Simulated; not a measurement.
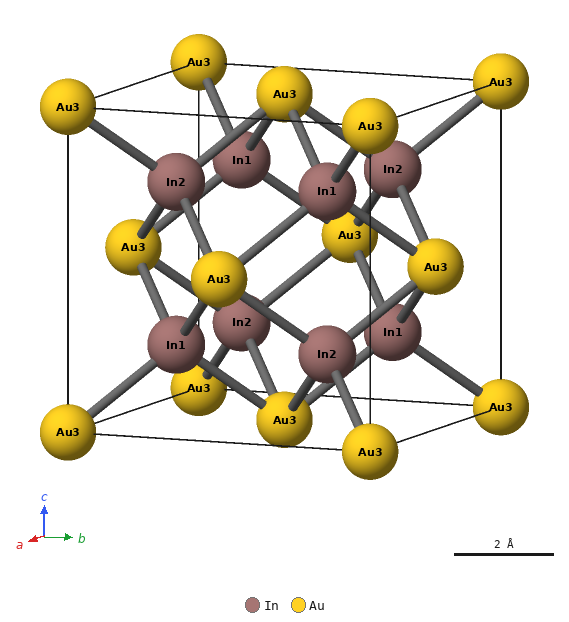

**Figure 1.** The input geometry (ball-and-stick view of the cell 4 times as large as that of the calculation, set on its symmetry axes, seen slightly off an axis; atoms are numbered from 1 in the order of the input).

# Run report: In2Au, single-point calculation

System: In2Au (3 atoms in the cell).
Method: DFT, LDA, plane waves, PAW, spin-orbit coupling.

The structure derives from an entry of the Crystallography Open Database. Figures and captions count atoms from 1; the log counts them from 0 in places.

The input:
```yaml
crystal:
  lattice:
    - [4.7338698316, 0.0, 0.0]
    - [-2.3669349158, 4.0996515324, 0.0]
    - [2.3669349158, 1.3665505108, 3.8651885321]
  atoms:
    - { symbol: In, position: [0.5, 0.75, 0.75] }
    - { symbol: In, position: [0.5, 0.25, 0.25] }
    - { symbol: Au, position: [0.0, 0.0, 0.0] }
basis:
  ecutwfc: "550 eV"
kpoints:
  mp_grid: { grid: [9, 9, 9] }
hamiltonian:
  xc: lda
scf:
  occupations: { method: gaussian, width: 0.025 }
output:
  forces: true
  eigenvalues: true
  stress: true
magnetization:
  noncollinear: true
  spin_orbit: true
```

Hardware: 4 threads of Arm Neoverse V2, 24 GiB of memory available, shared host.

Command:
```bash
dft run input.yaml --threads 4 --pin off --max-ram 10240MiB --backend cpu --events-out ev --progress --plain --runs-dir out
```

What the program printed:
```
Engine: dft, aarch64-unknown-linux-gnu
Pseudopotentials: kind: paw_fr
Pseudopotential: In, paw_fr, valence charge 13, recommended cutoff 420 eV (normal), In.paw#standard-fr
Pseudopotential: Au, paw_fr, valence charge 19, recommended cutoff 420 eV (normal), Au.paw#standard-fr
Functional definition: SPW92
  exchange = slater_x
  correlation = pw_c
non-collinear run that drives no moment, with spin-orbit: no starting moment large enough to seed its density (crystal.atoms[].spin), no starting occupations that ask for one, no magnetisation constraint and no magnetic field, so the semilocal B_xc is pinned to zero
Crystal: 3 atoms, lattice volume = 75.013 Å³
Basis set: ecut = 550 eV, 2133 PW (Γ)
Bands: 54, of which v1, the nominal top of the filled ones, is band 45 counted from 1 (44 counted from 0)
Symmetry: 48 space group operations + 48 with time reversal
Magnetic group: BNS 225.117 (UNI 1619), of the structure as read, at distance tolerance 4.2e-5 Å
k-points: 35 of 729
Projection manifold: j_resolved (fully-relativistic pseudo-atomic orbitals)
Non-local potential: In, projectors of the file, l = 0: 2, l = 1: 4, l = 2: 4, l = 3: 4
Non-local potential: Au, projectors of the file, l = 0: 3, l = 1: 4, l = 2: 4, l = 3: 2
PAW form: soft (Blöchl's): semilocal exchange-correlation on the pseudo side does not see the compensation charge
PAW frozen core: In, regenerated for the run's functional, and the local potential with it (the file was generated under x = pbe(κ = 0.804, μ = 0.2195149727645171), c = pbe(β = 0.06672455060314922))
PAW frozen core: Au, regenerated for the run's functional, and the local potential with it (the file was generated under x = pbe(κ = 0.804, μ = 0.2195149727645171), c = pbe(β = 0.06672455060314922))
PAW one-centre angular grid: In, 590 points (default); XC on 64 Gauss nodes
PAW one-centre angular grid: Au, 590 points (default); XC on 64 Gauss nodes
Initial density: superposition of atomic densities (chi_scale 0.1, normalization cell, long waves kept (reshape's long-wave potential 0.00 eV rms))
Initial wavefunctions: pseudopotential atomic-orbital guess
Functional: x = slater, c = lda
SCF iter   1: F=—  HF=-23825.075646 eV  |F-HF|=—  |Δ(HF+E_count)|=         —  Δρ=1.54e-1  dr2=3.02e1  dr2_m=0.00e0 (ungated)  ethr=3.10e-3  |M|=0.00e0 ∫|m|=0.00e0 μB  |m|>n=0.0e0 m-floor=0.0e0 τ_xc=0.0e0  β_m=0.30  ⟨swp⟩=7.1  Hψ=4391  notcnv=0
preconditioner: auto → Kerker (q_TF=auto, 2.506 Å⁻¹)  [metal: Δε(μ)=0.024 eV  Ē_g=13.468 eV  σ=0.025 eV  W_gap=0.46  n_scr=14 (ndim 8)  ℏωp=26.1 eV  f_vac=0.027  D(μ)=3.52/eV (n_scr^D=26)]
spin=Noncollinear: Kerker preconditioning applied to the charge; magnetization (m_x, m_y, m_z) channels mix plain (no charge-response kernel on spin).
SCF iter   2: F=—  HF=-23820.585600 eV  |F-HF|=—  |Δ(HF+E_count)|=    4.49e0  Δρ=5.70e-2  dr2=4.29e0  dr2_m=0.00e0 (ungated)  ethr=3.10e-3  |M|=0.00e0 ∫|m|=0.00e0 μB  |m|>n=0.0e0 m-floor=0.0e0 τ_xc=0.0e0  β_m=0.38  ⟨swp⟩=3.0  Hψ=2082  notcnv=0  defer=144
preconditioner: auto → none  [insulator: Δε(μ)=0.150 eV  Ē_g=13.375 eV  σ=0.025 eV  W_gap=0.88  n_scr=14 (ndim 8)  ℏωp=26.1 eV  f_vac=0.036  D(μ)=2.00/eV (n_scr^D=14)  ε∞_Penn≈4.8]
SCF iter   3: F=—  HF=-23819.681863 eV  |F-HF|=—  |Δ(HF+E_count)|=   9.04e-1  Δρ=1.30e-2  dr2=1.22e-1  dr2_m=0.00e0 (ungated)  ethr=3.10e-3  |M|=0.00e0 ∫|m|=0.00e0 μB  |m|>n=0.0e0 m-floor=0.0e0 τ_xc=0.0e0  β_m=0.69  ⟨swp⟩=2.8  Hψ=1518  notcnv=0  defer=136
SCF iter   4: F=—  HF=-23819.741631 eV  |F-HF|=—  |Δ(HF+E_count)|=   5.98e-2  Δρ=1.21e-2  dr2=2.35e-1  dr2_m=0.00e0 (ungated)  ethr=2.72e-4  |M|=0.00e0 ∫|m|=0.00e0 μB  |m|>n=0.0e0 m-floor=0.0e0 τ_xc=0.0e0  β_m=0.69  ⟨swp⟩=3.2  Hψ=2089  notcnv=0  defer=138
SCF iter   5: F=—  HF=-23819.688631 eV  |F-HF|=—  |Δ(HF+E_count)|=   5.30e-2  Δρ=5.09e-3  dr2=4.32e-2  dr2_m=0.00e0 (ungated)  ethr=2.72e-4  |M|=0.00e0 ∫|m|=0.00e0 μB  |m|>n=0.0e0 m-floor=0.0e0 τ_xc=0.0e0  β_m=0.85  ⟨swp⟩=2.0  Hψ=1233  notcnv=0  defer=138
SCF iter   6: F=—  HF=-23819.677758 eV  |F-HF|=—  |Δ(HF+E_count)|=   1.09e-2  Δρ=7.28e-4  dr2=3.97e-4  dr2_m=0.00e0 (ungated)  ethr=9.59e-5  |M|=0.00e0 ∫|m|=0.00e0 μB  |m|>n=0.0e0 m-floor=0.0e0 τ_xc=0.0e0  β_m=0.68  ⟨swp⟩=2.8  Hψ=1437  notcnv=0  defer=138
SCF iter   7: F=—  HF=-23819.677599 eV  |F-HF|=—  |Δ(HF+E_count)|=   1.59e-4  Δρ=5.83e-5  dr2=1.11e-6  dr2_m=0.00e0 (ungated)  ethr=8.82e-7  |M|=0.00e0 ∫|m|=0.00e0 μB  |m|>n=0.0e0 m-floor=0.0e0 τ_xc=0.0e0  β_m=0.83  ⟨swp⟩=2.0  Hψ=1552  notcnv=0  defer=138
SCF iter   8: F=—  HF=-23819.677549 eV  |F-HF|=—  |Δ(HF+E_count)|=   5.01e-5  Δρ=1.07e-5  dr2=4.05e-8  dr2_m=0.00e0 (ungated)  ethr=2.22e-10  |M|=0.00e0 ∫|m|=0.00e0 μB  |m|>n=0.0e0 m-floor=0.0e0 τ_xc=0.0e0  β_m=0.89  ⟨swp⟩=12.6  Hψ=4937  notcnv=0
SCF iter   9: F=-23819.677549 eV  HF=-23819.677549 eV  |F-HF|=2.58e-10  |Δ(HF+E_count)|=   7.13e-9  Δρ=8.69e-7  dr2=4.07e-10  dr2_m=0.00e0 (ungated)  ethr=9.00e-11  |M|=0.00e0 ∫|m|=0.00e0 μB  |m|>n=0.0e0 m-floor=0.0e0 τ_xc=0.0e0  ⟨swp⟩=2.0  Hψ=2864  notcnv=0
SCF 1 converged in 9 iterations: F = -23819.677549 eV  dr2 = 4.07e-10
  greatest PAW one-centre occupation: 1.003 electrons in one spin orbital (limit 2), on the Au atom at site 2 (counted from 0), in its partial waves of l = 0
```

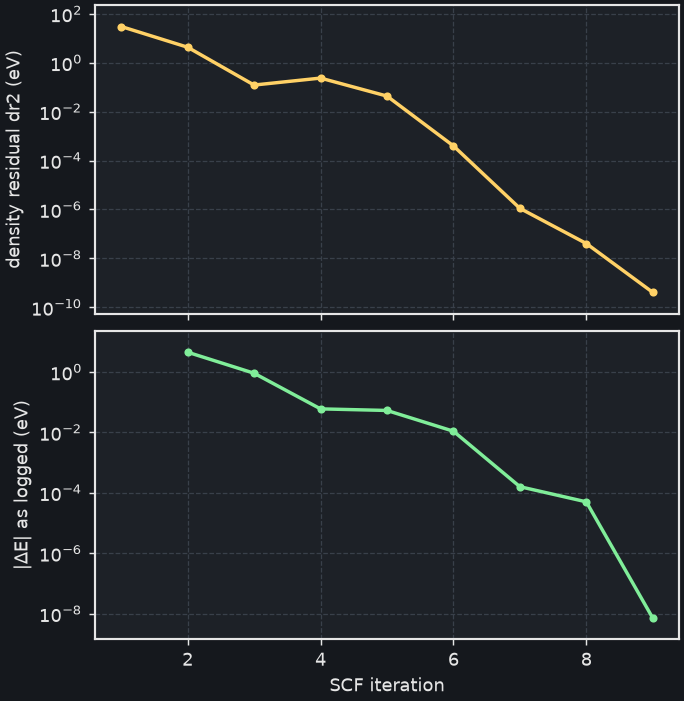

**Figure 2.** Convergence of the self-consistent field: density residual dr2 and size of the energy change against the SCF iteration. The residual falls almost steadily, with no more than small rises.

```
SCF converged after 9 iterations
Magnetization: |M| = 0.0000 μB,  M = (+0.0000, +0.0000, +0.0000) μB
Absolute magnetization: 0.0000 μB (∫|m|)
  site 0: m = (+0.0000, +0.0000, +0.0000) μB, |m| = 0.0000 μB  (R = 1.20 Å)
  site 1: m = (+0.0000, +0.0000, +0.0000) μB, |m| = 0.0000 μB  (R = 1.20 Å)
  site 2: m = (+0.0000, +0.0000, +0.0000) μB, |m| = 0.0000 μB  (R = 1.20 Å)
Free energy (F): -23819.677549 eV
Harris-Foulkes:  -23819.677549 eV  (|F-HF|=2.58e-10)
Internal energy: -23819.677328 eV  (E = F + TS)
E sigma→0 (E₀):  -23819.677439 eV
Entropy (-TS):   -0.000221 eV (-0.074 meV/atom)
Fermi energy:    11.193823 eV
--- Per-component energies (eV) ---
  E_band       = -426.551614
  E_kinetic    = 1089.285224
  E_local      = -4888.631322  (includes V_loc(G=0)·N_el)
  E_nonlocal   = 804.942120
  E_hartree    = 2004.645184
  E_xc         = -654.417428
  E_vxc        = -477.808841  (∫ρ·V_xc dr)
  E_paw        = -17481.777857  (= ΣΔE_a)
  E_vpaw       = -963.628427  (= ΣTr[D̂ρ^β])
  E_aug_tail   = 0.000429  (compensation charges beyond the density's cutoff)
  E_ewald      = -4694.838004
  E_core_change = 1.114325  (= ΣΔE_core)
  E_smearing   = -0.000221  (= −TS)
  E_closure    = 0.000000  (closes the sum)
  Σ components = -23819.677549   (vs F -23819.677549, Δ=0.00e0)
--- Forces (eV/Å), atoms counted from 1 ---
  atom   1  In     0.00000000    -0.00000000     0.00000000
  atom   2  In     0.00000000     0.00000000     0.00000000
  atom   3  Au    -0.00000000    -0.00000000     0.00000000
  max |Σ_I F_I| component: 1.16e-17 eV/Å
--- Stress (GPa, compression-positive) ---
       -6.626918       0.000000      -0.000000
        0.000000      -6.626918       0.000000
       -0.000000       0.000000      -6.626918
  P = ⅓ Tr σ = -6.6269 GPa (-66.269 kbar)
--- Band table (eV; the first three rows and the last of 35) ---
  k-point 0: bands = ["-94.9392", "-94.9392", "-58.7175", "-58.7175", "-41.9680", "-41.9680", "-41.9680", "-41.9680", "-3.8222", "-3.8222", "-3.8222", "-3.8222", "-3.7557", "-3.7557", "-3.7557", "-3.7557", "-3.0323", "-3.0323", "-2.9741", "-2.9741", "-2.9741", "-2.9741", "-2.7897", "-2.7897", "-2.7484", "-2.7484", "-2.7484", "-2.7484", "1.7508", "1.7508", "5.3236", "5.3236", "5.3236", "5.3236", "6.3610", "6.3610", "7.0124", "7.0124", "7.0124", "7.0124", "10.8386", "10.8386", "13.7068", "13.7068", "13.9140", "13.9140", "14.0880", "14.0880", "14.0880", "14.0880", "14.7930", "14.7930", "15.1382", "15.1382"]
  k-point 1: bands = ["-94.9392", "-94.9392", "-58.7175", "-58.7175", "-41.9680", "-41.9680", "-41.9680", "-41.9680", "-3.8165", "-3.8165", "-3.8149", "-3.8149", "-3.7570", "-3.7570", "-3.7544", "-3.7544", "-3.0264", "-3.0264", "-2.9708", "-2.9708", "-2.9706", "-2.9706", "-2.7949", "-2.7949", "-2.7609", "-2.7609", "-2.7591", "-2.7591", "1.8876", "1.8876", "5.2944", "5.2944", "5.3362", "5.3362", "6.3497", "6.3497", "6.9643", "6.9643", "7.0249", "7.0249", "10.6691", "10.6691", "12.4913", "12.4913", "13.2917", "13.2917", "13.6876", "13.6876", "14.5460", "14.5460", "14.7289", "14.7289", "15.3458", "15.3458"]
  k-point 2: bands = ["-94.9392", "-94.9392", "-58.7175", "-58.7175", "-41.9681", "-41.9681", "-41.9680", "-41.9680", "-3.8014", "-3.8014", "-3.7969", "-3.7969", "-3.7585", "-3.7585", "-3.7515", "-3.7515", "-3.0081", "-3.0081", "-2.9617", "-2.9617", "-2.9598", "-2.9598", "-2.8131", "-2.8131", "-2.7936", "-2.7936", "-2.7882", "-2.7882", "2.2880", "2.2880", "5.2012", "5.2012", "5.3645", "5.3645", "6.3472", "6.3472", "6.8515", "6.8515", "7.0640", "7.0640", "9.5334", "9.5334", "12.0086", "12.0086", "12.5619", "12.5619", "13.0948", "13.0948", "14.5029", "14.5029", "14.8854", "14.8854", "15.1727", "15.1727"]
  k-point 34: bands = ["-94.9392", "-94.9392", "-58.7175", "-58.7175", "-41.9682", "-41.9682", "-41.9681", "-41.9681", "-3.7991", "-3.7991", "-3.7811", "-3.7811", "-3.7538", "-3.7538", "-3.7355", "-3.7355", "-2.9770", "-2.9770", "-2.9538", "-2.9538", "-2.9149", "-2.9149", "-2.8920", "-2.8920", "-2.8319", "-2.8319", "-2.8088", "-2.8088", "4.7056", "4.7056", "4.9090", "4.9090", "5.6690", "5.6690", "6.1476", "6.1476", "6.7193", "6.7193", "6.8889", "6.8889", "7.5410", "7.5410", "7.8848", "7.8848", "9.4417", "9.4417", "13.8640", "13.8640", "14.7442", "14.7442", "15.7025", "15.7025", "17.2957", "17.2957"]
```

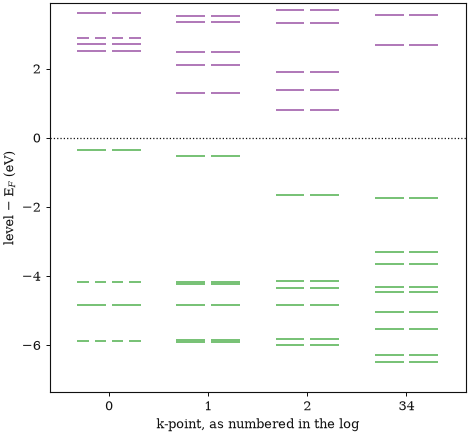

**Figure 3.** Kohn–Sham levels near the Fermi level (dotted) at the few k-points that the log prints; levels within 0.02 eV of each other stand side by side. The system is metallic on the full mesh.

Summary:

| quantity | value |
| --- | --- |
| outcome | converged |
| space group (tolerance 0.01 Å) | Fm-3m (225) |
| electrons treated | 45 |
| free energy | −23819.6775 eV |
| Fermi energy | 11.194 eV |
| gap on the k-point mesh | none (metallic) |
| net moment of the cell | 0.00 μB |
| integrated absolute moment | 0.00 μB |
| pressure | −6.63 GPa |
| largest force (length of the vector) | under 0.001 eV/Å |
| wall time | 8.6 s (CPU time 32 s) |
| peak memory | 0.87 GiB |

Settings chosen away from the usual ones: scf.occupations.width set to 0.025 (from 0.1); basis.ecutwfc set to 550 eV (from 420); hamiltonian.xc set to lda (from pbe). The cell is under a tension of 6.6 GPa at this level, so it is not at its equilibrium volume.
